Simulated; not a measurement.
# NH (triplet): from Hartree-Fock to the top rungs at distance N1–H2 = 1.040 Å, aug-cc-pVDZ

How much of the correlation energy of NH (triplet) does each wave-function method recover here?

Method: aug-cc-pVDZ, core rule «outside noble gas», up to 1 orbitals frozen; program: unnamed code, Gaussian basis.

The runs, in order: UHF; CCSD(T) on ROHF; CCSD(T) on UHF; BCCD(T) on ROHF; CISD; CCSDT(Q) on ROHF; CCSDT(Q) on UHF; CASSCF and MRCISD+Q, 4 electrons in 4 orbitals; CASSCF and NEVPT2, 4 electrons in 4 orbitals; CASSCF and MRCISD+Q, 6 electrons in 5 orbitals; CASSCF and NEVPT4(SD), 6 electrons in 5 orbitals; CASSCF and NEVPT2, 6 electrons in 5 orbitals; Full CI.

16 further runs of the same task are left out: 1 for a known fault of the program, 12 that didn't finish, 3 set aside as unsound or not needed.

### 1 What is computed

The geometry derives from a PBE0/def2-TZVP stationary point (not a proven minimum). One bond is set to the value named and the two fragments are kept rigid.

2 atoms, charge 0, spin multiplicity 3.

Atoms are counted from 1 here; the program's logs count them from 0.

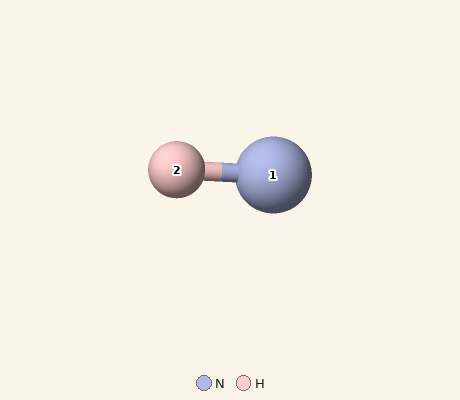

The structure; nitrogen light blue, hydrogen pink; atoms are numbered from 1 in the order of the file.

In the tables R marks a restricted open-shell determinant and U an unrestricted one; 'pair' is the active space of 4 electrons in 4 orbitals; 'valence' is the active space of 6 electrons in 5 orbitals; energies count from the table's Hartree-Fock row.

### 2 UHF

in.yaml reads:

```yaml
crystal:
  periodic: [false, false, false]
  atoms:
    - {symbol: N, position_ang: [0.000000, 0.000000, 0.000000]}
    - {symbol: H, position_ang: [0.000000, 0.000000, 1.039652]}
basis:
  gaussian: {orbitals: aug-cc-pVDZ}
magnetization: {spin_polarized: true, initial_magnetization: 2}
hamiltonian: {xc: hf}
output: {orbitals: {seedname: orbitals}}
```

On the command line:

```bash
$ dft run in.yaml --threads 1 --pin off --events-out ev --progress --plain --max-ram 2393MiB
```

Log:

```text
Functional definition: HF
  name "HF"
  cite "Fock, Z. Phys. 61, 126 (1930) doi:10.1007/BF01340294"
  parent pbe
  exchange = exact_x
  correlation = 0
355 factors; their error is unknown
mean field evaluation 1: about -1495.4601 eV, gradient 7.8e0 eV
mean field evaluation 2: about -1495.7981 eV, gradient 2.1e0 eV
mean field evaluation 4: about -1495.8392 eV, gradient 1.9e-1 eV
mean field evaluation 8: about -1495.8626 eV, gradient 7.9e-5 eV
mean field -1495.86262141 eV, -54.9719374047 hartree, gradient 2.3e-5 eV, S^2 2.016104; 0 other end points of the search recorded, 0 dependent functions left out
reference -1495.86262141 eV, -54.9719374047 hartree; 5, 3 occupied and 27, 29 virtual orbitals, 355 factors
Total energy: -1495.86262141 eV, -54.9719374047 hartree
```

Wall time 0.69 s (1 thread of Arm Neoverse N1, shared host).

From the report: ⟨S²⟩ of the determinant 2.016 (pure triplet: 2.00).

### 3 CCSD(T) on ROHF

in.yaml reads:

```yaml
crystal:
  periodic: [false, false, false]
  atoms:
    - {symbol: N, position_ang: [0.000000, 0.000000, 0.000000]}
    - {symbol: H, position_ang: [0.000000, 0.000000, 1.039652]}
basis:
  gaussian: {orbitals: aug-cc-pVDZ}
magnetization: {spin_polarized: false, initial_magnetization: 2}
correlation: {method: ccsd_t, electrons: outside_noble_gas}
output: {forces: true}
```

Launched as before.

Log, cut to the lines that bear on the results:

```text
Functional definition: HF
  name "HF"
  cite "Fock, Z. Phys. 61, 126 (1930) doi:10.1007/BF01340294"
  parent pbe
[...]
315 factors; integrals over basis functions are off by at most 9.1e-4 eV
[...]
mean field -1495.66303984 eV, -54.9646029174 hartree, gradient 1.0e-6 eV, S^2 2.000000; 0 other end points of the search recorded, 0 dependent functions left out
1 core orbitals not correlated: weight in the atoms' cores, before any rotation towards them, 1.000 or more for the frozen orbitals, at most 0.000 for the correlated occupied ones
reference -1495.66303984 eV, -54.9646029174 hartree; 4, 2 occupied and 27, 29 virtual orbitals, 315 factors
second order -3.08762550 eV of doubles, -0.11952870 eV of singles
cycle   1  -3.62936773 eV  change   -4.2e-1 eV  update   4.0e-2
[...]
cycle  12  -3.76725992 eV  change    2.9e-7 eV  update   9.1e-7
perturbative correction -0.06961550 eV, -0.0025583225 hartree
[...]
Total energy: -1499.49991526 eV, -55.1056054884 hartree
Atom 0 at     0.000000     0.000000     0.000000 Å, force     0.000000     0.000000    -0.448878 eV/Å
Atom 1 at     0.000000     0.000000     1.039652 Å, force    -0.000000     0.000000     0.448878 eV/Å
Dipole moment:    -0.000000     0.000000     0.313477 e Å
```

It took 1.4 s on 1 thread of Arm Neoverse N1, shared host.

From the report: correlation -3.8369 eV; T1 0.021; largest double amplitude 0.03.

### 4 CCSD(T) on UHF

Changes to in.yaml since step 3:

```diff
@@ -7,3 +7,3 @@
   gaussian: {orbitals: aug-cc-pVDZ}
-magnetization: {spin_polarized: false, initial_magnetization: 2}
+magnetization: {spin_polarized: true, initial_magnetization: 2}
 correlation: {method: ccsd_t, electrons: outside_noble_gas}
```

Same command.

Log, cut to the lines that bear on the results:

```text
Functional definition: HF
  name "HF"
  cite "Fock, Z. Phys. 61, 126 (1930) doi:10.1007/BF01340294"
  parent pbe
[...]
315 factors; integrals over basis functions are off by at most 9.1e-4 eV
[...]
mean field -1495.86269169 eV, -54.9719399874 hartree, gradient 1.6e-6 eV, S^2 2.016105; 0 other end points of the search recorded, 0 dependent functions left out
1 core orbitals not correlated: weight in the atoms' cores, before any rotation towards them, 1.000 or more for the frozen orbitals, at most 0.000 for the correlated occupied ones
reference -1495.86269169 eV, -54.9719399874 hartree; 4, 2 occupied and 27, 29 virtual orbitals, 315 factors
second order -3.01023131 eV of doubles, -0.00000000 eV of singles
cycle   1  -3.41822945 eV  change   -4.1e-1 eV  update   4.1e-2
[...]
cycle  12  -3.57138293 eV  change   -5.2e-8 eV  update   8.6e-7
perturbative correction -0.06722649 eV, -0.0024705281 hartree
[...]
Total energy: -1499.50130111 eV, -55.1056564175 hartree
Atom 0 at     0.000000     0.000000     0.000000 Å, force    -0.000000     0.000000    -0.448741 eV/Å
Atom 1 at     0.000000     0.000000     1.039652 Å, force    -0.000000    -0.000000     0.448741 eV/Å
Dipole moment:    -0.000000     0.000000     0.313489 e Å
```

Wall time 1.4 s (1 thread of Arm Neoverse N1, shared host).

From the report: ⟨S²⟩ of the determinant 2.016 (pure triplet: 2.00); correlation -3.6386 eV; T1 0.012; largest double amplitude 0.03.

### 5 BCCD(T) on ROHF

in.yaml reads:

```yaml
crystal:
  periodic: [false, false, false]
  atoms:
    - {symbol: N, position_ang: [0.000000, 0.000000, 0.000000]}
    - {symbol: H, position_ang: [0.000000, 0.000000, 1.039652]}
basis:
  gaussian: {orbitals: aug-cc-pVDZ}
magnetization: {spin_polarized: false, initial_magnetization: 2}
correlation: {method: bccd_t, electrons: outside_noble_gas}
```

The command is unchanged.

Log, cut to the lines that bear on the results:

```text
Functional definition: HF
  name "HF"
  cite "Fock, Z. Phys. 61, 126 (1930) doi:10.1007/BF01340294"
  parent pbe
[...]
315 factors; integrals over basis functions are off by at most 9.1e-4 eV
[...]
mean field -1495.66303984 eV, -54.9646029174 hartree, gradient 1.0e-6 eV, S^2 2.000000; 0 other end points of the search recorded, 0 dependent functions left out
1 core orbitals not correlated: weight in the atoms' cores, before any rotation towards them, 1.000 or more for the frozen orbitals, at most 0.000 for the correlated occupied ones
reference -1495.66303984 eV, -54.9646029174 hartree; 4, 2 occupied and 27, 29 virtual orbitals, 315 factors
second order -3.08762550 eV of doubles, -0.11952870 eV of singles
cycle   1  -3.64178244 eV  change   -4.3e-1 eV  update   4.0e-2
[...]
cycle  10  -3.76575924 eV  change   -3.2e-6 eV  update   5.4e-6
perturbative correction -0.07084840 eV, -0.0026036306 hartree
Total energy: -1499.49964748 eV, -55.1055956474 hartree
```

Wall time 0.72 s (1 thread of Arm Neoverse N1, shared host).

From the report: correlation -3.8366 eV; largest double amplitude 0.03.

### 6 CISD

Changes to in.yaml since step 5:

```diff
@@ -8,2 +8,2 @@
 magnetization: {spin_polarized: false, initial_magnetization: 2}
-correlation: {method: bccd_t, electrons: outside_noble_gas}
+correlation: {active_space: {ras: {orbitals: [2, 2, 27], electrons: 6, max_holes: 2, max_particles: 2}, fixed_orbitals: true}}
```

Launched as before.

Log:

```text
Functional definition: HF
  name "HF"
  cite "Fock, Z. Phys. 61, 126 (1930) doi:10.1007/BF01340294"
  parent pbe
  exchange = exact_x
  correlation = 0
315 factors; integrals over basis functions are off by at most 9.1e-4 eV
mean field evaluation 1: about -1495.2829 eV, gradient 8.6e0 eV
mean field evaluation 2: about -1495.2829 eV, gradient 8.6e0 eV
mean field evaluation 4: about -1495.6550 eV, gradient 9.7e-1 eV
mean field evaluation 8: about -1495.6630 eV, gradient 7.9e-6 eV
mean field -1495.66303984 eV, -54.9646029174 hartree, gradient 1.0e-6 eV, S^2 2.000000; 0 other end points of the search recorded, 0 dependent functions left out
reference -1495.66303984 eV, -54.9646029174 hartree; 5, 3 occupied and 27, 29 virtual orbitals, 315 factors
state -1499.35110848 eV, -55.1001369401 hartree
Total energy: -1499.35110848 eV, -55.1001369401 hartree
```

Run time: 1.1 s. Hardware: 1 thread of Arm Neoverse N1, shared host.

From the report: 7,600 determinants.

### 7 CCSDT(Q) on ROHF

Changes to in.yaml since step 6:

```diff
@@ -8,2 +8,2 @@
 magnetization: {spin_polarized: false, initial_magnetization: 2}
-correlation: {active_space: {ras: {orbitals: [2, 2, 27], electrons: 6, max_holes: 2, max_particles: 2}, fixed_orbitals: true}}
+correlation: {method: ccsdt_q, electrons: outside_noble_gas}
```

Launched as before.

Log, cut to the lines that bear on the results:

```text
Functional definition: HF
  name "HF"
  cite "Fock, Z. Phys. 61, 126 (1930) doi:10.1007/BF01340294"
  parent pbe
[...]
510 factors; integrals over basis functions are off by at most 1.1e-7 eV
[...]
mean field -1495.66304070 eV, -54.9646029487 hartree, gradient 1.0e-6 eV, S^2 2.000000; 0 other end points of the search recorded, 0 dependent functions left out
1 core orbitals not correlated: weight in the atoms' cores, before any rotation towards them, 1.000 or more for the frozen orbitals, at most 0.000 for the correlated occupied ones
reference -1495.66304070 eV, -54.9646029487 hartree; 4, 2 occupied and 27, 29 virtual orbitals, 510 factors
second order -3.08763109 eV of doubles, -0.11952863 eV of singles
cycle   1  -3.62936957 eV  change   -4.2e-1 eV  update   4.4e-2
[...]
cycle  16  -3.84905549 eV  change    4.1e-7 eV  update   1.8e-7
perturbative correction -0.00321859 eV, -0.0001182809 hartree
Total energy: -1499.51531478 eV, -55.1061714100 hartree
```

Run time: 4.8 s. Hardware: 1 thread of Arm Neoverse N1, shared host.

From the report: correlation -3.8523 eV; T1 0.021; largest double amplitude 0.04.

### 8 CCSDT(Q) on UHF

Changes to in.yaml since step 7:

```diff
@@ -7,3 +7,3 @@
   gaussian: {orbitals: aug-cc-pVDZ}
-magnetization: {spin_polarized: false, initial_magnetization: 2}
+magnetization: {spin_polarized: true, initial_magnetization: 2}
 correlation: {method: ccsdt_q, electrons: outside_noble_gas}
```

Same command.

Log, cut to the lines that bear on the results:

```text
Functional definition: HF
  name "HF"
  cite "Fock, Z. Phys. 61, 126 (1930) doi:10.1007/BF01340294"
  parent pbe
[...]
510 factors; integrals over basis functions are off by at most 1.1e-7 eV
[...]
mean field -1495.86269242 eV, -54.9719400143 hartree, gradient 1.6e-6 eV, S^2 2.016105; 0 other end points of the search recorded, 0 dependent functions left out
1 core orbitals not correlated: weight in the atoms' cores, before any rotation towards them, 1.000 or more for the frozen orbitals, at most 0.000 for the correlated occupied ones
reference -1495.86269242 eV, -54.9719400143 hartree; 4, 2 occupied and 27, 29 virtual orbitals, 510 factors
second order -3.01023683 eV of doubles, -0.00000000 eV of singles
cycle   1  -3.41823147 eV  change   -4.1e-1 eV  update   4.5e-2
[...]
cycle  16  -3.65076233 eV  change    4.9e-7 eV  update   2.1e-7
perturbative correction -0.00325717 eV, -0.0001196987 hartree
Total energy: -1499.51671192 eV, -55.1062227540 hartree
```

Run time: 4.5 s. Hardware: 1 thread of Arm Neoverse N1, shared host.

From the report: ⟨S²⟩ of the determinant 2.016 (pure triplet: 2.00); correlation -3.6540 eV; T1 0.012; largest double amplitude 0.04.

(Part 1 of 2 ends here.)
